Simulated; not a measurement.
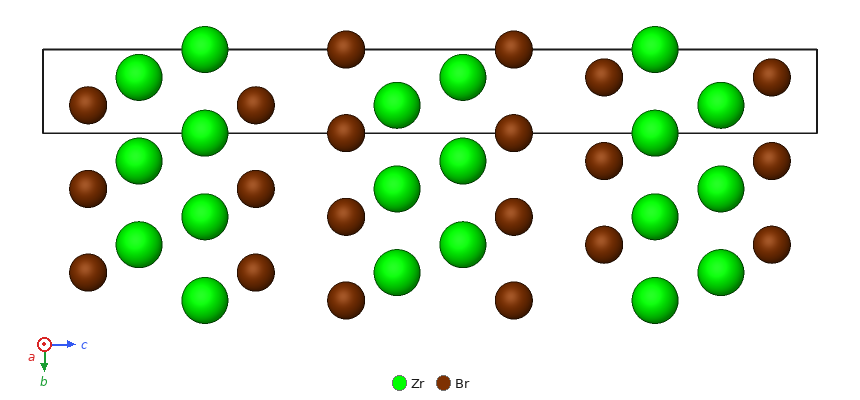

The picture looks along a close-packed row of the hexagonal mesh; c points to the right. Every atom sits on one of the three columns of the mesh; call them A, B, C in the order in which they first turn up. The sequence starts with the first layer at or above the cell's origin.

The compound is ZrBr, taken as a calculation's input that goes back to an entry of the Crystallography Open Database (an earlier step may have relaxed or displaced it).

> List the layers of one repeat.

Br(A) – Zr(B) – Zr(C) – Br(A) – Br(C) – Zr(A) – Zr(B) – Br(C) – Br(B) – Zr(C) – Zr(A) – Br(B) (twelve layers in 28.07 Å).

The PBE+D3(BJ) single point behind this (4 atoms in its input) took 43 s (wall time) on one thread (processor not recorded). The program was a development build.
